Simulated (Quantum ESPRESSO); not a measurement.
# AlNi3: parallel and opposed starts

Aim: find out whether AlNi3 keeps magnetic moments.

Calculated with Quantum ESPRESSO 7.5; PBE; plane waves, collinear spin, no spin–orbit coupling.

**1. The structure**

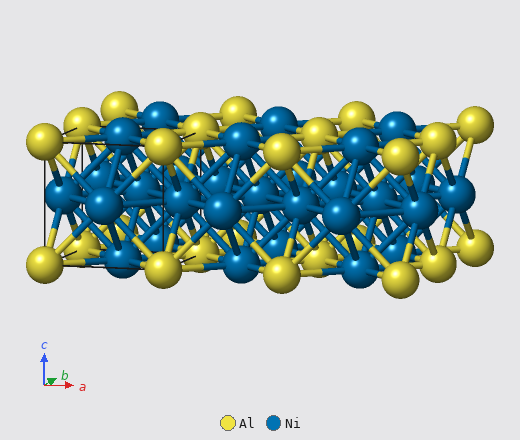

The cell as given, slightly off an axis (aluminium yellow, nickel blue). 3×2×1 cells are drawn. Some periodic images of atoms are drawn too.

The cell comes from a database of computed structures, and need not be the one that the compound takes in experiment.

**2. Probe run**

One run in the crystal's own cell, under PBE, Quantum ESPRESSO with GBRV potentials, shows which elements keep a moment. Transition or f elements with 0.3 μB or more enter the spin model; moments induced on other atoms do not.

File pw.in:

```
&control
  calculation = 'scf'
  prefix = 'pw'
  outdir = './tmp/'
  pseudo_dir = './pseudo/'
  verbosity = 'low'
/
&system
  ibrav = 0
  nat = 4
  ntyp = 2
  ecutwfc = 45
  ecutrho = 360
  nbnd = 45
  occupations = 'smearing'
  smearing = 'fd'
  degauss = 0.00734986
  nspin = 2
  starting_magnetization(2) = 0.0556
/
&electrons
  conv_thr = 1.0e-08
  electron_maxstep = 120
  mixing_beta = 0.3
  mixing_mode = 'plain'
/
ATOMIC_SPECIES
  Al 26.9815 Al.upf
  Ni 58.6934 Ni.upf
CELL_PARAMETERS angstrom
  3.52305473 0.00000000 0.00000000
  0.00000000 3.52305473 0.00000000
  0.00000000 0.00000000 3.52305473
ATOMIC_POSITIONS crystal
  Al 0.00000000 0.00000000 0.00000000
  Ni 0.00000000 0.50000000 0.50000000
  Ni 0.50000000 0.00000000 0.50000000
  Ni 0.50000000 0.50000000 0.00000000
K_POINTS automatic
  9 9 9 0 0 0
```

On the command line:

```sh
$ OMP_NUM_THREADS=1 mpirun -n 4 pw.x -nk 4 -in pw.in > pw.out
```

Output:

```text
Program PWSCF v.7.5 starts
[...]
unit-cell volume          =     295.0902 (a.u.)^3
     number of atoms/cell      =            4
[...]
number of electrons       =        57.00
     number of Kohn-Sham states=           45
     kinetic-energy cutoff     =      45.0000  Ry
     charge density cutoff     =     360.0000  Ry
     scf convergence threshold =      1.0E-08
[...]
Exchange-correlation=  SLA  PW   PBX  PBC
[...]
atomic species   magnetization
[...]
48 Sym. Ops., with inversion, found
[...]
number of k points=    35  Fermi-Dirac smearing, width (Ry)=  0.0073
[...]
iteration #  1     ecut=    45.00 Ry     beta= 0.30
[...]
total energy              =   -1000.65456929 Ry
     estimated scf accuracy    <     138.21851793 Ry
     total magnetization       =     0.31 Bohr mag/cell
     absolute magnetization    =     0.40 Bohr mag/cell
     iteration #  2     ecut=    45.00 Ry     beta= 0.30
[...]
total energy              =   -1034.76486225 Ry
     estimated scf accuracy    <      23.02222449 Ry
     total magnetization       =     0.07 Bohr mag/cell
     absolute magnetization    =     0.16 Bohr mag/cell
     iteration #  3     ecut=    45.00 Ry     beta= 0.30
[...]
total energy              =   -1036.97064323 Ry
     estimated scf accuracy    <       1.18243511 Ry
     total magnetization       =     0.54 Bohr mag/cell
     absolute magnetization    =     0.76 Bohr mag/cell
[...]
total energy              =   -1036.67152805 Ry
[...]
iteration # 18     ecut=    45.00 Ry     beta= 0.30
[...]
total energy              =   -1036.67149773 Ry
     estimated scf accuracy    <       0.00000002 Ry
     total magnetization       =     0.06 Bohr mag/cell
     absolute magnetization    =     0.08 Bohr mag/cell
     iteration # 19     ecut=    45.00 Ry     beta= 0.30
[...]
Magnetic moment per site  (integrated on atomic sphere of radius R)
     atom   1 (R=0.292)  charge=  1.2923  magn= -0.0001
     atom   2 (R=0.292)  charge= 16.7984  magn=  0.0017
     atom   3 (R=0.292)  charge= 16.7984  magn=  0.0017
     atom   4 (R=0.292)  charge= 16.7984  magn=  0.0017
     End of self-consistent calculation
 ------ SPIN UP ------------
          k = 0.0000 0.0000 0.0000 (  1503 PWs)   bands (ev):
   -86.8149 -86.7814 -86.7814 -47.2754 -47.2754 -47.2754 -47.2069 -47.2069
   -47.2069 -47.1121 -47.1121 -47.1121   5.9578  11.7446  12.4980  12.4980
    12.9315  12.9315  12.9315  14.9177  14.9177  14.9177  15.7460  15.7460
[...]
31.3464  31.3464  31.3464  36.4143  37.5536
          k = 0.0000 0.0000 0.1111 (  1482 PWs)   bands (ev):
[...]
31.3377  33.0962  33.0962  36.8275  37.9316
          k = 0.0000 0.0000 0.2222 (  1494 PWs)   bands (ev):
[...]
31.3147  35.2876  35.2876  37.2511  37.6094
[...]
[... cut ...]
[...]
k = 0.3333 0.4444 0.4444 (  1504 PWs)   bands (ev):
[...]
35.8991  37.0330  37.2789  38.0499  38.2385
          k = 0.4444 0.4444 0.4444 (  1508 PWs)   bands (ev):
[...]
15.0207  15.2913  15.2913  15.9056  16.1856  16.2870  16.2870  19.9972
    20.5499  20.5499  21.1100  33.5069  33.5069  35.5025  36.4834  36.8299
    36.8299  37.3788  37.3788  37.8826  38.6441
     the Fermi energy is    16.2290 ev
!    total energy              =   -1036.67153587 Ry
     estimated scf accuracy    <          2.2E-09 Ry
     smearing contrib. (-TS)   =      -0.01024174 Ry
     internal energy E=F+TS    =   -1036.66129414 Ry
     The total energy is F=E-TS. E is the sum of the following terms:
     one-electron contribution =    -686.79859571 Ry
     hartree contribution      =     377.90280625 Ry
     xc contribution           =    -111.24568035 Ry
     ewald contribution        =    -616.51982432 Ry
     total magnetization       =     0.00 Bohr mag/cell
     absolute magnetization    =     0.01 Bohr mag/cell
     convergence has been achieved in  19 iterations
=------------------------------------------------------------------------------=
   JOB DONE.
=------------------------------------------------------------------------------=
```

Wall time 24 s (4 MPI ranks of Intel Xeon 6975P-C (Granite Rapids), shared host); peak memory 0.48 GiB; 95 s of CPU time.

No atom keeps a moment above 0.05 μB.

The run ends non-magnetic; no element reaches 0.3 μB.

**3. Parallel++ start**

The parallel start is run again with a narrower occupation width, which is kinder to small moments.

Edit pw.in of step 2 so:

```diff
@@ -16,3 +16,3 @@
   smearing = 'fd'
-  degauss = 0.00734986
+  degauss = 0.00587989
   nspin = 2
```

Output:

```text
[banner, memory and clock lines left out]
Program PWSCF v.7.5 starts
[...]
unit-cell volume          =     295.0902 (a.u.)^3
     number of atoms/cell      =            4
[...]
number of electrons       =        57.00
     number of Kohn-Sham states=           45
     kinetic-energy cutoff     =      45.0000  Ry
     charge density cutoff     =     360.0000  Ry
     scf convergence threshold =      1.0E-08
[...]
Exchange-correlation=  SLA  PW   PBX  PBC
[...]
atomic species   magnetization
[...]
48 Sym. Ops., with inversion, found
[...]
number of k points=    35  Fermi-Dirac smearing, width (Ry)=  0.0059
[...]
iteration #  1     ecut=    45.00 Ry     beta= 0.30
[...]
total energy              =   -1000.65154343 Ry
     estimated scf accuracy    <     138.22368641 Ry
     total magnetization       =     0.32 Bohr mag/cell
     absolute magnetization    =     0.40 Bohr mag/cell
     iteration #  2     ecut=    45.00 Ry     beta= 0.30
[...]
total energy              =   -1034.76477403 Ry
     estimated scf accuracy    <      23.02293109 Ry
     total magnetization       =     0.07 Bohr mag/cell
     absolute magnetization    =     0.16 Bohr mag/cell
     iteration #  3     ecut=    45.00 Ry     beta= 0.30
[...]
total energy              =   -1036.96922212 Ry
     estimated scf accuracy    <       1.18556420 Ry
     total magnetization       =     0.54 Bohr mag/cell
     absolute magnetization    =     0.75 Bohr mag/cell
[...]
total energy              =   -1036.66974001 Ry
[...]
iteration # 15     ecut=    45.00 Ry     beta= 0.30
[...]
total energy              =   -1036.66974490 Ry
     estimated scf accuracy    <       0.00000002 Ry
     total magnetization       =     0.50 Bohr mag/cell
     absolute magnetization    =     0.62 Bohr mag/cell
     iteration # 16     ecut=    45.00 Ry     beta= 0.30
[...]
Magnetic moment per site  (integrated on atomic sphere of radius R)
     atom   1 (R=0.292)  charge=  1.2923  magn= -0.0115
     atom   2 (R=0.292)  charge= 16.7982  magn=  0.1828
     atom   3 (R=0.292)  charge= 16.7982  magn=  0.1828
     atom   4 (R=0.292)  charge= 16.7982  magn=  0.1828
     End of self-consistent calculation
 ------ SPIN UP ------------
          k = 0.0000 0.0000 0.0000 (  1503 PWs)   bands (ev):
   -86.9398 -86.9065 -86.9065 -47.3954 -47.3954 -47.3954 -47.3194 -47.3194
   -47.3194 -47.2419 -47.2419 -47.2419   5.9674  11.7051  12.4409  12.4409
    12.8354  12.8354  12.8354  14.8322  14.8322  14.8322  15.6643  15.6643
[...]
31.3362  31.3362  31.3362  36.4139  37.5334
          k = 0.0000 0.0000 0.1111 (  1482 PWs)   bands (ev):
[...]
31.3290  33.0927  33.0927  36.8258  37.9142
          k = 0.0000 0.0000 0.2222 (  1494 PWs)   bands (ev):
[...]
31.3100  35.2894  35.2894  37.2442  37.6065
[...]
[... cut ...]
[...]
k = 0.3333 0.4444 0.4444 (  1504 PWs)   bands (ev):
[...]
35.8978  37.0248  37.2729  38.0575  38.2457
          k = 0.4444 0.4444 0.4444 (  1508 PWs)   bands (ev):
[...]
15.0893  15.3629  15.3629  15.9161  16.3106  16.4025  16.4025  20.0377
    20.6163  20.6163  21.1668  33.4961  33.4961  35.4995  36.4693  36.8282
    36.8282  37.3653  37.3653  37.8666  38.6447
     the Fermi energy is    16.2320 ev
!    total energy              =   -1036.66974504 Ry
     estimated scf accuracy    <          2.4E-09 Ry
     smearing contrib. (-TS)   =      -0.00610788 Ry
     internal energy E=F+TS    =   -1036.66363717 Ry
     The total energy is F=E-TS. E is the sum of the following terms:
     one-electron contribution =    -686.79288981 Ry
     hartree contribution      =     377.89733203 Ry
     xc contribution           =    -111.24825507 Ry
     ewald contribution        =    -616.51982432 Ry
     total magnetization       =     0.49 Bohr mag/cell
     absolute magnetization    =     0.62 Bohr mag/cell
     convergence has been achieved in  16 iterations
```

The job ended after 18 s (4 MPI ranks; peak memory 0.48 GiB; 70 s of CPU time).

Spin moment in the sphere by atom:

| atom | spin moment in the sphere (μB) |
| --- | --- |
| Al1 | -0.011 |
| Ni2 | 0.183 |
| Ni3 | 0.183 |
| Ni4 | 0.183 |

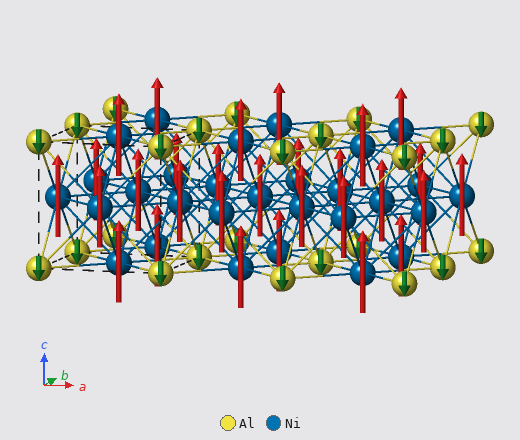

Spin moment in the sphere as arrows, the longest 0.183 μB. Up and down stand for the sign. Arrows give size and sign along the axis of quantisation, drawn up and down the page. Each arrow also spans its atom, so small moments look longer than they are. The two directions have two colours. 3×2×1 cells are drawn. Some periodic images of atoms are drawn too.

The run ends ferromagnetic.

**4. Compensated q=(0,0,1/2) +−+−+− start**

Some crystals lose a parallel moment but keep an opposed one, so this pattern is tried.

File pw.in:

```
&control
  calculation = 'scf'
  prefix = 'pw'
  outdir = './tmp/'
  pseudo_dir = './pseudo/'
  verbosity = 'low'
/
&system
  ibrav = 0
  nat = 8
  ntyp = 3
  ecutwfc = 45
  ecutrho = 360
  nbnd = 82
  occupations = 'smearing'
  smearing = 'fd'
  degauss = 0.00587989
  nspin = 2
  starting_magnetization(2) = 0.0556
  starting_magnetization(3) = -0.0556
/
&electrons
  conv_thr = 2.0e-08
  electron_maxstep = 120
  mixing_beta = 0.3
  mixing_mode = 'plain'
/
ATOMIC_SPECIES
  Al 26.9815 Al.upf
  Ni1 58.6934 Ni.upf
  Ni2 58.6934 Ni.upf
CELL_PARAMETERS angstrom
  3.52305473 0.00000000 0.00000000
  0.00000000 3.52305473 0.00000000
  0.00000000 0.00000000 7.04610945
ATOMIC_POSITIONS crystal
  Al 0.00000000 0.00000000 0.00000000
  Al 0.00000000 0.00000000 0.50000000
  Ni1 0.00000000 0.50000000 0.25000000
  Ni2 0.00000000 0.50000000 0.75000000
  Ni1 0.50000000 0.00000000 0.25000000
  Ni2 0.50000000 0.00000000 0.75000000
  Ni1 0.50000000 0.50000000 0.00000000
  Ni2 0.50000000 0.50000000 0.50000000
K_POINTS automatic
  9 9 5 0 0 0
```

Output:

```text
[banner, memory and clock lines left out]
Program PWSCF v.7.5 starts
[...]
unit-cell volume          =     590.1804 (a.u.)^3
     number of atoms/cell      =            8
[...]
number of electrons       =       114.00
     number of Kohn-Sham states=           82
     kinetic-energy cutoff     =      45.0000  Ry
     charge density cutoff     =     360.0000  Ry
[...]
internal energy E=F+TS    =   -2073.32529342 Ry
     The total energy is F=E-TS. E is the sum of the following terms:
     one-electron contribution =   -1373.60643300 Ry
     hartree contribution      =     755.81245226 Ry
     xc contribution           =    -222.49166344 Ry
     ewald contribution        =   -1233.03964923 Ry
     total magnetization       =    -0.00 Bohr mag/cell
     absolute magnetization    =     0.00 Bohr mag/cell
     convergence has been achieved in  23 iterations
[key lines of the parts left out:]
!    total energy              =   -2073.33924792 Ry
the Fermi energy is    16.2174 ev
```

Run time: 2.4 min. Hardware: 4 MPI ranks; peak memory 0.87 GiB; 9.4 min of CPU time.

No atom keeps a moment above 0.05 μB.

The run ends non-magnetic.

**5. Compensated q=(1/2,1/2,1/2) +−+−+− start**

Some crystals lose a parallel moment but keep an opposed one, so this pattern is tried.

This run holds the same structure in another cell (a 3.523 → 7.046 Å, b 3.523 → 4.982 Å, c 7.046 → 4.982 Å, α 90.0 → 60.0°, β 90.0 → 45.0°, γ 90.0 → 45.0°).

File pw.in:

```
&control
  calculation = 'scf'
  prefix = 'pw'
  outdir = './tmp/'
  pseudo_dir = './pseudo/'
  verbosity = 'low'
/
&system
  ibrav = 0
  nat = 8
  ntyp = 3
  ecutwfc = 45
  ecutrho = 360
  nbnd = 82
  occupations = 'smearing'
  smearing = 'fd'
  degauss = 0.00587989
  nspin = 2
  starting_magnetization(2) = 0.0556
  starting_magnetization(3) = -0.0556
/
&electrons
  conv_thr = 2.0e-08
  electron_maxstep = 120
  mixing_beta = 0.3
  mixing_mode = 'plain'
/
ATOMIC_SPECIES
  Al 26.9815 Al.upf
  Ni1 58.6934 Ni.upf
  Ni2 58.6934 Ni.upf
CELL_PARAMETERS angstrom
  7.04610945 0.00000000 0.00000000
  3.52305473 3.52305473 0.00000000
  3.52305473 0.00000000 3.52305473
ATOMIC_POSITIONS crystal
  Al 0.00000000 0.00000000 0.00000000
  Al 0.50000000 0.00000000 0.00000000
  Ni1 0.50000000 0.50000000 0.50000000
  Ni2 0.00000000 0.50000000 0.50000000
  Ni1 0.00000000 0.00000000 0.50000000
  Ni2 0.50000000 0.00000000 0.50000000
  Ni1 0.00000000 0.50000000 0.00000000
  Ni2 0.50000000 0.50000000 0.00000000
K_POINTS automatic
  9 9 9 0 0 0
```

Output:

```text
[banner, memory and clock lines left out]
Program PWSCF v.7.5 starts
[...]
unit-cell volume          =     590.1804 (a.u.)^3
     number of atoms/cell      =            8
[...]
number of electrons       =       114.00
     number of Kohn-Sham states=           82
     kinetic-energy cutoff     =      45.0000  Ry
     charge density cutoff     =     360.0000  Ry
[...]
internal energy E=F+TS    =   -2073.32502732 Ry
     The total energy is F=E-TS. E is the sum of the following terms:
     one-electron contribution =   -1373.60350698 Ry
     hartree contribution      =     755.80958124 Ry
     xc contribution           =    -222.49145236 Ry
     ewald contribution        =   -1233.03964923 Ry
     total magnetization       =    -0.00 Bohr mag/cell
     absolute magnetization    =     0.00 Bohr mag/cell
     convergence has been achieved in  18 iterations
[key lines of the parts left out:]
!    total energy              =   -2073.33909981 Ry
the Fermi energy is    16.2164 ev
```

It took 5.4 min on 4 MPI ranks; peak memory 1.4 GiB.

No atom keeps a moment above 0.05 μB.

The run ends non-magnetic.

**6. Results**

| Quantity | Value |
| --- | --- |
| start “parallel +++” | ferromagnetic, largest moment 0.183 μB, 0.0 meV an atom |
| start “compensated q=(0,0,1/2) +−+−+−” | non-magnetic, largest moment 0.001 μB, 1.9 meV an atom |
| start “compensated q=(1/2,1/2,1/2) +−+−+−” | non-magnetic, largest moment 0.001 μB, 2.2 meV an atom |

AlNi3 kept no moment of 0.3 μB in the first parallel run. Of the further starts the lowest ends ferromagnetic, with moments up to 0.18 μB. Moments of this size hang on the mesh and the occupation width. Energies are taken at zero occupation width, and those of different cells carry their own mesh errors.

[Logs and program files are shortened in this print: banners, set-up blocks, solver, clock and traceback lines can be left out without a mark of their own.]

[Logs are printed without paths, hosts, clocks, repeated set-up lines and the standing remarks that a program may print on its own settings, such as how far it seeks lower states.]

[Hosts, paths, dates, database ids (printed as entryN), source tags and the programs' standing remarks are cut or masked in the printed files.]

[Where a cell is said to come from a database of computed structures, the database is the Materials Project.]
